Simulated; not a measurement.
# The false plateau in GW convergence: HfSiO4 (Hafnon)

Aim: vary empty bands and screening cutoff apart and together in G0W0 on HfSiO4 (Hafnon).

Calculated with an electronic-structure code; G0W0 on PBE, plane waves, PAW; PAW set soft_1.

### Step 1. Set-up

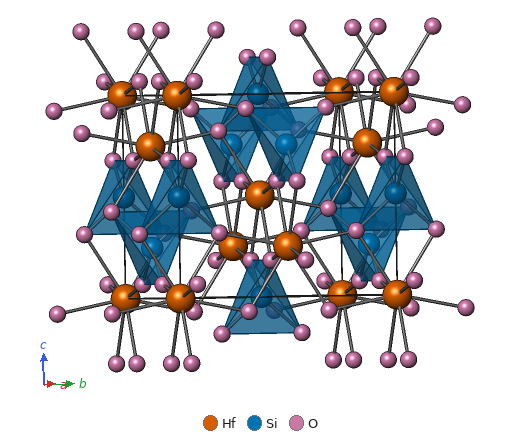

Start, viewed slightly off an axis; hafnium orange, silicon blue, oxygen pink. This picture shows the conventional cell, with its axes. Some periodic images of atoms are drawn too.

Structure file:

```cif
data_structure
_symmetry_space_group_name_H-M 'I4_1/amd:1'
_symmetry_Int_Tables_number 141
_cell_length_a 6.5725
_cell_length_b 6.5725
_cell_length_c 5.9632
_cell_angle_alpha 90.000
_cell_angle_beta 90.000
_cell_angle_gamma 90.000
_cell_volume 257.60
loop_
_atom_site_label
_atom_site_type_symbol
_atom_site_symmetry_multiplicity
_atom_site_Wyckoff_symbol
_atom_site_fract_x
_atom_site_fract_y
_atom_site_fract_z
_atom_site_occupancy
Hf1 Hf 4 a 0.00000 0.50000 0.25000 1
Si1 Si 4 b 0.50000 0.00000 0.25000 1
O1 O 16 h 0.50000 0.31550 0.81980 1
```

The cell and positions come from the Crystallography Open Database and are kept as given unless a step says otherwise. Spin-orbit coupling is left out unless a step names it.

### Step 2. 103 empty bands, screening to 50 eV

Now the one-shot GW correction: screening in the RPA, then the self-energy of the levels asked for. This step takes PAW set soft_1 files.

The input, input.yaml:

```yaml
crystal:
  lattice:
    - [-3.28625, 3.28625, 2.9816]
    - [3.28625, -3.28625, 2.9816]
    - [3.28625, 3.28625, -2.9816]
  atoms:
    - { symbol: Hf, position: [0.75, 0.25, 0.5] }
    - { symbol: Hf, position: [0.0, 0.0, 0.0] }
    - { symbol: Si, position: [0.25, 0.75, 0.5] }
    - { symbol: Si, position: [0.5, 0.5, 0.0] }
    - { symbol: O, position: [0.1353, 0.3198, 0.8155] }
    - { symbol: O, position: [0.0698, 0.7543, 0.6845] }
    - { symbol: O, position: [0.5043, 0.3198, 0.1845] }
    - { symbol: O, position: [0.0698, 0.3853, 0.3155] }
    - { symbol: O, position: [0.6147, 0.9302, 0.6845] }
    - { symbol: O, position: [0.6802, 0.8647, 0.1845] }
    - { symbol: O, position: [0.2457, 0.9302, 0.3155] }
    - { symbol: O, position: [0.6802, 0.4957, 0.8155] }
kpoints:
  mp_grid: { grid: [4, 4, 4] }
hamiltonian:
  xc: pbe
  pseudopotentials: { kind: paw, paw: { folder: soft_1 } }
scf:
  occupations: { method: fixed }
gw:
  n_empty_bands: 103
  ecut_chi: 50
  qp_bands: [v4, c4]
  qp_kpoints: band_edges
  screening: { model: contour_deformation }
```

Run with:

```console
$ dft run input.yaml --threads 3 --pin off --max-ram 92160MiB --backend cuda --events-out ev --progress --plain --runs-dir out --devices 1 --max-vram 13GiB
```

Numbers of over 12 decimals in the logs are rounded to 6 here.

The log of the run:

```text
GPUs: using 1 of 1 available (devices: 1).
Engine: dft, x86_64-unknown-linux-gnu
Pseudopotentials: kind: paw
Pseudopotential: Hf, paw, valence charge 26, recommended cutoff 420 eV (normal), soft_1/Hf.paw
Pseudopotential: Si, paw, valence charge 4, recommended cutoff 420 eV (normal), soft_1/Si.paw
Pseudopotential: O, paw, valence charge 6, recommended cutoff 420 eV (normal), soft_1/O.paw
Functional definition: PBE
  parameter kappa = 0.804
  parameter beta = 0.066725
  exchange = pbe_x(kappa = kappa, mu = beta*pi^2/3)
  correlation = pbe_c(beta = beta)
device memory: the entry about to start is reckoned to put 3.3 GiB on a device that reports 43.2 GiB free (of which the cap on the GPU budget leaves the run 13.0 GiB)
GPU FFT provider: cuFFT
GPU libraries: cuBLAS 13.8.2, cuFFT 12.4.0, cuSOLVER 12.3.4
Crystal: 12 atoms, lattice volume = 128.798 Å³
Basis set: ecut = 420 eV, 2513 PW (Γ)
Bands: 66, of which v1, the nominal top of the filled ones, is band 54 counted from 1 (53 counted from 0)
Symmetry: 16 space group operations
Space group: I41/amd (ITA 141), of the structure as read, at distance tolerance 5.1e-5 Å
k-points: 13 of 64
Non-local potential: Hf, projectors of the file, l = 0: 3, l = 1: 2, l = 2: 2, l = 3: 3
Non-local potential: Si, projectors of the file, l = 0: 2, l = 1: 2, l = 2: 1
Non-local potential: O, projectors of the file, l = 0: 2, l = 1: 2, l = 2: 1
PAW form: soft (Blöchl's): semilocal exchange-correlation on the pseudo side does not see the compensation charge
PAW one-centre angular grid: Hf, 590 points (default); XC on 64 Gauss nodes
PAW one-centre angular grid: Si, 110 points (default); XC on 64 Gauss nodes
PAW one-centre angular grid: O, 110 points (default); XC on 64 Gauss nodes
Initial density: superposition of atomic densities (chi_scale 0.1, normalization cell, long waves kept (reshape's long-wave potential 0.03 eV rms))
Initial wavefunctions: pseudopotential atomic-orbital guess
GPU buffer pool allocated for 64000 grid points (all kernels)
GPU transforms: local potential and band sums: pruned to the plane-wave sphere, on 40×40×40
Functional: x = pbe(κ = 0.804, μ = 0.219515), c = pbe(β = 0.066725)
SCF iter   1: F=—  HF=-37280.946679 eV  |F-HF|=—  |Δ(HF+E_count)|=         —  Δρ=1.11e-1  dr2=2.33e1  ethr=3.10e-3  ⟨swp⟩=5.0  Hψ=3021  notcnv=0  defer=119
preconditioner: auto → Resta (q_TF=auto, 2.649 Å⁻¹)  ε∞=4.8  [insulator: Δε(μ)=3.444 eV  Ē_g=16.031 eV  n_scr=42 (ndim 8)  ℏωp=31.4 eV  f_vac=0.000  ε∞_Penn≈4.8]
SCF iter   2: F=—  HF=-37274.931844 eV  |F-HF|=—  |Δ(HF+E_count)|=    6.01e0  Δρ=5.10e-2  dr2=4.51e0  ethr=3.10e-3  ⟨swp⟩=3.0  Hψ=1817  notcnv=0  defer=123
SCF iter   3: F=—  HF=-37273.696013 eV  |F-HF|=—  |Δ(HF+E_count)|=    1.24e0  Δρ=2.44e-2  dr2=6.97e-1  ethr=3.10e-3  ⟨swp⟩=2.5  Hψ=1447  notcnv=0  defer=119
SCF iter   4: F=—  HF=-37273.314254 eV  |F-HF|=—  |Δ(HF+E_count)|=   3.82e-1  Δρ=1.07e-2  dr2=9.70e-2  ethr=6.46e-4  ⟨swp⟩=2.9  Hψ=1648  notcnv=0  defer=123
SCF iter   5: F=—  HF=-37273.373200 eV  |F-HF|=—  |Δ(HF+E_count)|=   5.89e-2  Δρ=2.68e-3  dr2=1.02e-2  ethr=8.98e-5  ⟨swp⟩=2.0  Hψ=1651  notcnv=0  defer=130
SCF iter   6: F=—  HF=-37273.374869 eV  |F-HF|=—  |Δ(HF+E_count)|=   1.67e-3  Δρ=1.72e-3  dr2=2.32e-3  ethr=9.40e-6  ⟨swp⟩=2.2  Hψ=1463  notcnv=0  defer=130
SCF iter   7: F=—  HF=-37273.374455 eV  |F-HF|=—  |Δ(HF+E_count)|=   4.13e-4  Δρ=5.80e-4  dr2=4.53e-4  ethr=2.15e-6  ⟨swp⟩=2.0  Hψ=1501  notcnv=0  defer=130
SCF iter   8: F=—  HF=-37273.374933 eV  |F-HF|=—  |Δ(HF+E_count)|=   4.78e-4  Δρ=9.31e-5  dr2=1.17e-5  ethr=4.20e-7  ⟨swp⟩=2.0  Hψ=1506  notcnv=0  defer=116
SCF iter   9: F=—  HF=-37273.374948 eV  |F-HF|=—  |Δ(HF+E_count)|=   1.47e-5  Δρ=3.42e-5  dr2=1.51e-6  ethr=1.09e-8  ⟨swp⟩=2.0  Hψ=1534  notcnv=0  defer=65
SCF iter  10: F=-37273.374948 eV  HF=-37273.374948 eV  |F-HF|=8.11e-9  |Δ(HF+E_count)|=   5.87e-8  Δρ=3.50e-6  dr2=1.76e-8  ethr=9.26e-11  ⟨swp⟩=10.5  Hψ=4191  notcnv=0
[...]
G₀W₀ screening: q 1/13
[... further progress lines ...]
device memory: the entry about to start is reckoned to put 1.0 GiB on a device that reports 45.6 GiB free (of which the cap on the GPU budget leaves the run 13.0 GiB)
NSCF: frozen V_eff on 1 k-points
SCF converged after 10 iterations
Free energy (F): -37273.374948 eV
Harris-Foulkes:  -37273.374948 eV  (|F-HF|=8.11e-9)
Internal energy: -37273.374948 eV  (E = F + TS)
E sigma→0 (E₀):  -37273.374948 eV
Fermi energy:    9.442400 eV
--- Per-component energies (eV) ---
  E_band       = -274.576571
  E_kinetic    = 2265.707639
  E_local      = -18426.299312  (includes V_loc(G=0)·N_el)
  E_nonlocal   = 593.294804
  E_hartree    = 8558.108426
  E_xc         = -1223.114673
  E_vxc        = -1342.095228  (∫ρ·V_xc dr)
  E_paw        = -17729.666712  (= ΣΔE_a)
  E_vpaw       = -481.397773  (= ΣTr[D̂ρ^β])
  E_aug_tail   = 0.006530  (compensation charges beyond the density's cutoff)
  E_ewald      = -11311.411650
  E_smearing   = -0.000000  (= −TS)
  E_closure    = -0.000000  (closes the sum)
  Σ components = -37273.374948   (vs F -37273.374948, Δ=0.00e0)
--- Band table (eV; the first three rows and the last of 13) ---
  k-point 0: bands = [... 50 lower, 8.8815, 8.8815, 8.8968, 9.4424, 15.2888, 15.5598, 15.7007, 15.7424, ... 8 higher]
  k-point 1: bands = [... 50 lower, 8.6097, 8.7360, 8.8812, 9.2003, 15.0981, 15.1530, 15.6623, 15.7288, ... 8 higher]
  k-point 2: bands = [... 50 lower, 8.5345, 8.5345, 8.8578, 8.8578, 14.9145, 14.9145, 16.0285, 16.0285, ... 8 higher]
  k-point 12: bands = [... 50 lower, 8.3619, 8.3619, 8.5819, 8.5819, 15.7490, 15.7490, 16.1382, 16.1382, ... 8 higher]
--- G₀W₀: contour deformation, 5 samples at zero and on the imaginary axis and 2 off it, 64 q-points, 103 empty bands' worth ---
  eigenvalues of the whole cell's RPA ε∞ on this k-mesh (on a slab, of 1 + 4πα/V) = 3.7548, 3.7548, 3.9738; static W/v taken at q = 0 is 0.261279
  bands read: the sum over 157 bands ends inside a degenerate multiplet in 4 slots, whose members it reads at an even weight; the widest, k=2: bands 157 to 158 (counted from 1) at 1/2 each
  gw.qp_kpoints: band_edges: 12 of 13 stored k-points solved, in 1 pass; an edge of the gap read off the rows below is read off those points alone
    valence top: of the k-points left out ik 12 came nearest to being solved in a further pass, in band 54 (counted from 1, as in the quasiparticle table): it holds the edge there only if its correction is more favourable than any solved in that band by at least 0.785 eV; those differ by 0.175 eV
    conduction bottom: of the k-points left out ik 12 came nearest to being solved in a further pass, in band 57 (counted from 1, as in the quasiparticle table): it holds the edge there only if its correction is more favourable than any solved in that band by at least 0.783 eV; those differ by 0.702 eV
    ik  band        ε_KS         Σx   Σc(E_QP)       V_xc       Z   E_QP_lin       E_QP  E_QP is
     0    51      8.8815   -26.9861     4.8719   -21.5041  0.7942     8.2678     8.2714  root
     0    52      8.8815   -26.9861     4.8719   -21.5041  0.7942     8.2678     8.2714  root
     0    53      8.8968   -26.3592     5.0786   -20.5255  0.7853     8.1355     8.1418  root
     0    54      9.4424   -26.6162     5.0126   -20.9482  0.7888     8.7826     8.7870  root
     0    55     15.2888   -11.9095    -4.5389   -18.1549  0.8209    17.0260    16.9953  root
     0    56     15.5598   -12.2088    -4.2621   -18.1749  0.8196    17.2937    17.2638  root
     0    57     15.7007    -9.2791    -3.9492   -14.3323  0.8457    16.8131    16.8047  root
     0    58     15.7424   -12.6111    -4.3496   -18.6868  0.8274    17.4964    17.4684  root
     1    51      8.6097   -25.9743     4.8680   -20.4001  0.7886     7.8982     7.9035  root
     1    52      8.7360   -26.6458     4.8370   -21.1918  0.7928     8.1153     8.1190  root
     1    53      8.8812   -26.4360     5.0004   -20.7068  0.7875     8.1467     8.1524  root
     1    54      9.2003   -26.3665     5.0098   -20.6494  0.7879     8.4877     8.4930  root
     1    55     15.0981   -11.5275    -4.4145   -17.5820  0.8252    16.7645    16.7382  root
     1    56     15.1530   -11.1943    -4.1825   -16.9507  0.8276    16.7495    16.7268  root
[...]
11    54      8.6994   -26.2719     4.9369   -20.6064  0.7882     7.9651     7.9708  root
    11    55     15.3171   -11.9958    -4.1931   -17.8378  0.8232    16.9921    16.9659  root
    11    56     15.3171   -11.9958    -4.1931   -17.8378  0.8232    16.9921    16.9659  root
    11    57     16.1319   -12.3724    -4.4320   -18.5535  0.8255    17.9111    17.8809  root
    11    58     16.1319   -12.3724    -4.4320   -18.5535  0.8255    17.9111    17.8809  root
```

The job ended after 17 s (1 × NVIDIA H100 80GB HBM3 (shared by 6 runs) with 3 threads of AMD EPYC 7R13 (Zen 3), shared host; peak memory 1.2 GiB).

This step gave:

```yaml
bands_summed: 157
rpa_eps_infinity_on_this_mesh_eigenvalues: 3.755, 3.755, 3.974
plane_waves_in_the_screening_matrix: 103
q_points_in_the_mesh: 64
g0w0_gap_on_the_mesh: 7.673 eV
k_of_the_valence_top: 0, 0, 0
k_of_the_conduction_bottom: 0, 0, -0.5
starting_gap_on_the_mesh: 5.472 eV
z_at_the_valence_top: 0.7888
z_at_the_conduction_bottom: 0.8298
least_direct_g0w0_gap_on_the_computed_points: 8.018 eV
```

The gap on the mesh goes from 5.47 eV to 7.67 eV, a correction of +2.20 eV. Between the two edge states, bare exchange in place of the xc potential would open the gap by 11.43 eV, and correlation takes back 9.23 eV.

### Step 3. 537 empty bands, screening to 50 eV

Edit input.yaml of step 2 so:

```diff
@@ -26,3 +26,3 @@
 gw:
-  n_empty_bands: 103
+  n_empty_bands: 537
   ecut_chi: 50
```

The log of the run:

```text
GPUs: using 1 of 1 available (devices: 1).
[...]
GPU FFT provider: cuFFT
GPU libraries: cuBLAS 13.8.2, cuFFT 12.4.0, cuSOLVER 12.3.4
Crystal: 12 atoms, lattice volume = 128.798 Å³
Basis set: ecut = 420 eV, 2513 PW (Γ)
Bands: 66, of which v1, the nominal top of the filled ones, is band 54 counted from 1 (53 counted from 0)
Symmetry: 16 space group operations
[...]
k-points: 13 of 64
[...]
0    58     15.7424   -12.6111    -4.8638   -18.6868  0.8261    16.9673    16.9543  root
[...]
11    55     15.3171   -11.9958    -4.6789   -17.8378  0.8220    16.4925    16.4802  root
    11    56     15.3171   -11.9958    -4.6789   -17.8378  0.8220    16.4925    16.4802  root
    11    57     16.1319   -12.3724    -4.9452   -18.5535  0.8242    17.3820    17.3678  root
    11    58     16.1319   -12.3724    -4.9452   -18.5535  0.8242    17.3820    17.3678  root
[key lines of the parts left out:]
SCF converged after 10 iterations
Free energy (F): -37273.374948 eV
Fermi energy:    9.442400 eV
```

Wall time 36 s (1 × NVIDIA H100 80GB HBM3 (shared by 6 runs) with 3 threads); peak memory 1.7 GiB; 50 s of CPU time.

Numbers from this step:

```
bands summed                                 : 591
RPA ε∞ on this mesh (eigenvalues)            : 3.765, 3.765, 3.983
plane waves in the screening matrix          : 103
G0W0 gap on the mesh                         : 7.422 eV
k of the valence top                         : 0, 0, 0
k of the conduction bottom                   : 0, 0, -0.5
starting gap on the mesh                     : 5.472 eV
least direct G0W0 gap on the computed points : 7.871 eV
```

Against the run with 4×4×4 mesh, 103 empty bands, screening to 50 eV, PAW set soft_1 files, the gap moves by −0.25 eV.

### Step 4. 292 empty bands, screening to 100 eV

Another rung: the empty bands reach about as high as the screening cutoff, so the two stay in balance.

Edit input.yaml of step 3 so:

```diff
@@ -26,4 +26,4 @@
 gw:
-  n_empty_bands: 537
-  ecut_chi: 50
+  n_empty_bands: 292
+  ecut_chi: 100
   qp_bands: [v4, c4]
```

The log of the run:

```text
GPUs: using 1 of 1 available (devices: 1).
[...]
GPU FFT provider: cuFFT
GPU libraries: cuBLAS 13.8.2, cuFFT 12.4.0, cuSOLVER 12.3.4
Crystal: 12 atoms, lattice volume = 128.798 Å³
Basis set: ecut = 420 eV, 2513 PW (Γ)
Bands: 66, of which v1, the nominal top of the filled ones, is band 54 counted from 1 (53 counted from 0)
Symmetry: 16 space group operations
[...]
k-points: 13 of 64
[...]
0    58     15.7424   -12.6111    -4.7626   -18.6868  0.8207    17.0712    17.0554  root
[...]
11    55     15.3171   -11.9958    -4.6026   -17.8378  0.8164    16.5709    16.5565  root
    11    56     15.3171   -11.9958    -4.6026   -17.8378  0.8164    16.5709    16.5565  root
    11    57     16.1319   -12.3724    -4.8516   -18.5535  0.8189    17.4783    17.4615  root
    11    58     16.1319   -12.3724    -4.8516   -18.5535  0.8189    17.4783    17.4615  root
[key lines of the parts left out:]
SCF converged after 10 iterations
Free energy (F): -37273.374948 eV
Fermi energy:    9.442400 eV
```

Wall time 31 s (1 × NVIDIA H100 80GB HBM3 (shared by 6 runs) with 3 threads); peak memory 1.5 GiB.

The G0W0 gap on the mesh is 7.462 eV.

### Step 5. 1519 empty bands, screening to 100 eV

Edit input.yaml of step 4 so:

```diff
@@ -26,3 +26,3 @@
 gw:
-  n_empty_bands: 292
+  n_empty_bands: 1519
   ecut_chi: 100
```

The log of the run:

```text
GPUs: using 1 of 1 available (devices: 1).
[...]
GPU FFT provider: cuFFT
GPU libraries: cuBLAS 13.8.2, cuFFT 12.4.0, cuSOLVER 12.3.4
Crystal: 12 atoms, lattice volume = 128.798 Å³
Basis set: ecut = 420 eV, 2513 PW (Γ)
Bands: 66, of which v1, the nominal top of the filled ones, is band 54 counted from 1 (53 counted from 0)
Symmetry: 16 space group operations
[...]
k-points: 13 of 64
[...]
0    58     15.7424   -12.6111    -5.0222   -18.6868  0.8200    16.8057    16.7958  root
[...]
11    55     15.3171   -11.9958    -4.8413   -17.8378  0.8157    16.3270    16.3177  root
    11    56     15.3171   -11.9958    -4.8413   -17.8378  0.8157    16.3270    16.3177  root
    11    57     16.1319   -12.3724    -5.1088   -18.5535  0.8181    17.2149    17.2042  root
    11    58     16.1319   -12.3724    -5.1088   -18.5535  0.8181    17.2149    17.2042  root
[key lines of the parts left out:]
SCF converged after 10 iterations
Free energy (F): -37273.374948 eV
Fermi energy:    9.442400 eV
```

It took 2.2 min on 1 × NVIDIA H100 80GB HBM3 (shared by 6 runs) with 3 threads; peak memory 3.7 GiB.

The G0W0 gap on the mesh is 7.401 eV.

### Step 6. 103 empty bands, screening to 150 eV

Edit input.yaml of step 5 so:

```diff
@@ -26,4 +26,4 @@
 gw:
-  n_empty_bands: 1519
-  ecut_chi: 100
+  n_empty_bands: 103
+  ecut_chi: 150
   qp_bands: [v4, c4]
```

The log of the run:

```text
GPUs: using 1 of 1 available (devices: 1).
[...]
GPU FFT provider: cuFFT
GPU libraries: cuBLAS 13.8.2, cuFFT 12.4.0, cuSOLVER 12.3.4
Crystal: 12 atoms, lattice volume = 128.798 Å³
Basis set: ecut = 420 eV, 2513 PW (Γ)
Bands: 66, of which v1, the nominal top of the filled ones, is band 54 counted from 1 (53 counted from 0)
Symmetry: 16 space group operations
[...]
k-points: 13 of 64
[...]
0    58     15.7424   -12.6111    -4.1724   -18.6868  0.8227    17.6809    17.6455  root
[...]
11    55     15.3171   -11.9958    -4.0431   -17.8378  0.8182    17.1485    17.1159  root
    11    56     15.3171   -11.9958    -4.0431   -17.8378  0.8182    17.1485    17.1159  root
    11    57     16.1319   -12.3724    -4.2687   -18.5535  0.8208    18.0817    18.0442  root
    11    58     16.1319   -12.3724    -4.2687   -18.5535  0.8208    18.0817    18.0442  root
[key lines of the parts left out:]
SCF converged after 10 iterations
Free energy (F): -37273.374948 eV
Fermi energy:    9.442400 eV
```

It took 19 s on 1 × NVIDIA H100 80GB HBM3 (shared by 6 runs) with 3 threads; peak memory 1.7 GiB; 25 s of CPU time.

The G0W0 gap on the mesh is 7.651 eV.

### Step 7. 537 empty bands, screening to 150 eV

Edit input.yaml of step 6 so:

```diff
@@ -26,3 +26,3 @@
 gw:
-  n_empty_bands: 103
+  n_empty_bands: 537
   ecut_chi: 150
```

The log of the run:

```text
GPUs: using 1 of 1 available (devices: 1).
[...]
GPU FFT provider: cuFFT
GPU libraries: cuBLAS 13.8.2, cuFFT 12.4.0, cuSOLVER 12.3.4
Crystal: 12 atoms, lattice volume = 128.798 Å³
Basis set: ecut = 420 eV, 2513 PW (Γ)
Bands: 66, of which v1, the nominal top of the filled ones, is band 54 counted from 1 (53 counted from 0)
Symmetry: 16 space group operations
[...]
k-points: 13 of 64
[...]
0    58     15.7424   -12.6111    -4.9248   -18.6868  0.8192    16.9051    16.8932  root
[...]
11    55     15.3171   -11.9958    -4.7580   -17.8378  0.8150    16.4120    16.4011  root
    11    56     15.3171   -11.9958    -4.7580   -17.8378  0.8150    16.4120    16.4011  root
    11    57     16.1319   -12.3724    -5.0151   -18.5535  0.8174    17.3107    17.2979  root
    11    58     16.1319   -12.3724    -5.0151   -18.5535  0.8174    17.3107    17.2979  root
[key lines of the parts left out:]
SCF converged after 10 iterations
Free energy (F): -37273.374948 eV
Fermi energy:    9.442400 eV
```

Elapsed: 54 s, on 1 × NVIDIA H100 80GB HBM3 (shared by 6 runs) with 3 threads; peak memory 2.2 GiB.

The G0W0 gap on the mesh is 7.524 eV.

[end of part 1 of 2]

[Paths, hosts, dates, memory and timing lines, banners, echoed tables and standing remarks are left out of the program output.]

[Logs are printed without paths, hosts, clocks, repeated set-up lines and the standing remarks that a program may print on its own settings, such as how far it seeks lower states.]

[Runs of the session that timed out or met a known fault of the program may be left out.]

[Cells called generated may have been cut or substituted from an entry of the Crystallography Open Database or the Materials Project.]

[Hosts, paths, dates, database ids (printed as entryN), source tags and the programs' standing remarks are cut or masked in the printed files.]
